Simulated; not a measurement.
# Which transitions make the dielectric constant of BeS?

BeS in the cubic space group F4̄3m, with a = 4.850 Å. The program computed the response with PBE, from independent transitions between the bands, on a mesh of 18 × 18 × 18 k-points, with Gaussian lines of 0.25 eV full width.

By the Kramers–Kronig relation, ε₂ at all energies fixes ε₁ at zero, which with the ions held still is ε∞.

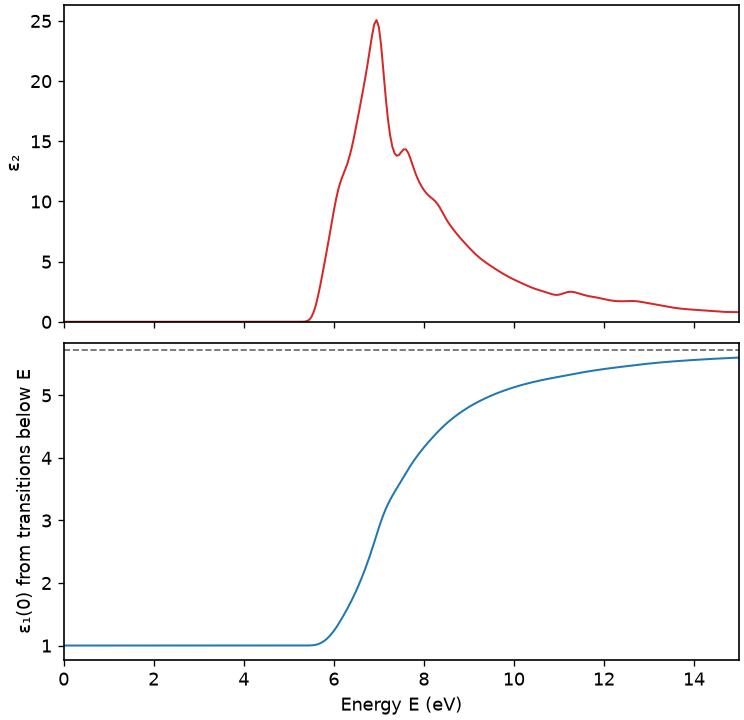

The lower curve adds up the transitions by ε₁(0) = 1 + (2/π) ∫ ε₂(E)/E dE, from zero to the energy on the axis. The dashed line marks where the run's own curve of ε₁ starts, 5.72. Half of what exceeds 1 is reached at 7.3 eV; transitions above 10 eV add 0.60. The integral ends at 5.60, so a small part comes from transitions beyond the plot. Weighted with E instead of 1/E, the same integral counts electrons: up to 15 eV it comes to 6.0 electrons for each BeS.

Local fields, left out here, as a rule lower ε∞. Excitons are missing, so measured absorption is stronger near its onset. Since PBE tends to underestimate gaps, a measured ε∞ is probably lower.

Run time: 5.2 s on 4 threads of Arm Neoverse V1, shared host (SCF and optical response, PBE, BeS, 2 atoms, k-mesh 8×8×8, cutoff 420 eV, dense mesh 18×18×18).
